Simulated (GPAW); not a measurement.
# The C K absorption edge of Nb₂CS₂ with and without a core hole

Nb₂CS₂, trigonal, space group P3̄m1 (No. 164), with a = 3.269 Å and c = 8.547 Å. Nearest to the absorbing atom are six Nb at 2.24 Å. GPAW gave the spectrum, with LDA and dipole transitions into the empty bands. The lines are broadened by a Gaussian of 0.9 eV full width that widens to 3.5 eV at 25 eV.

Both curves are for the same site and scaled to the same mean over the first 20 eV, so a change of the whole doesn't show. Each counts energy from its own Fermi level.

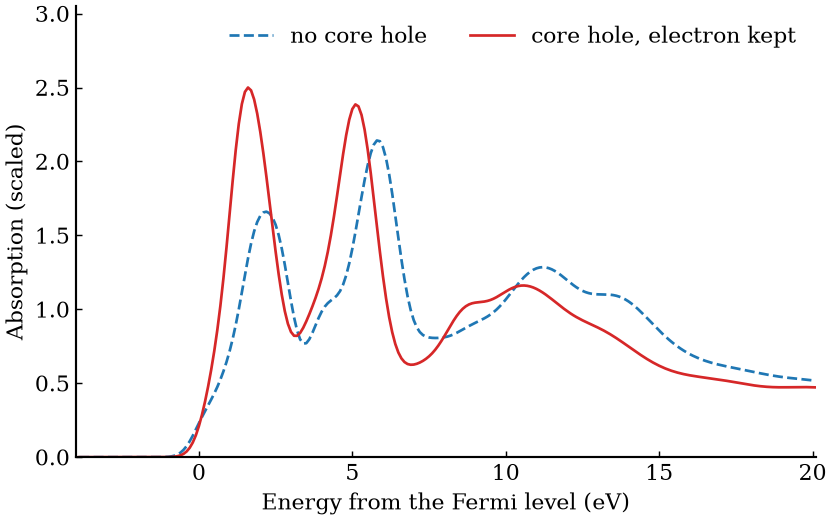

With the hole, the first 6 eV of the scaled curve hold 31 % more weight than without it. Point by point the curves differ by up to 51 % of the greatest height. A core hole attracts the excited electron and pulls the empty states of its atom down. A strong maximum moves from 2.2 to 1.6 eV and grows to 1.5 times its height. Only 5.7 Å part a hole from its images, so a larger cell could change the shape somewhat. At the upper end the intensity may be too low, as the partial waves used there are incomplete.

Values given without a source come from calculations.

What the underlying runs cost (GPAW, LDA, Nb2CS2, cutoff 430 eV), all on 4 MPI ranks of AMD EPYC 9R45 (Zen 5), shared host:

| run | atoms | k-mesh | spectrum's k-mesh | empty bands | core hole | wall time |
| --- | --- | --- | --- | --- | --- | --- |
| SCF | 5 | 9×9×3 | – | – | – | 7.7 s |
| core-level spectrum | 5 | 12×12×4 | 9×9×3 | 60 | – | 23 s |
| core-level spectrum | 15 | 4×4×3 | 5×5×3 | 174 | XCH | 86 s |
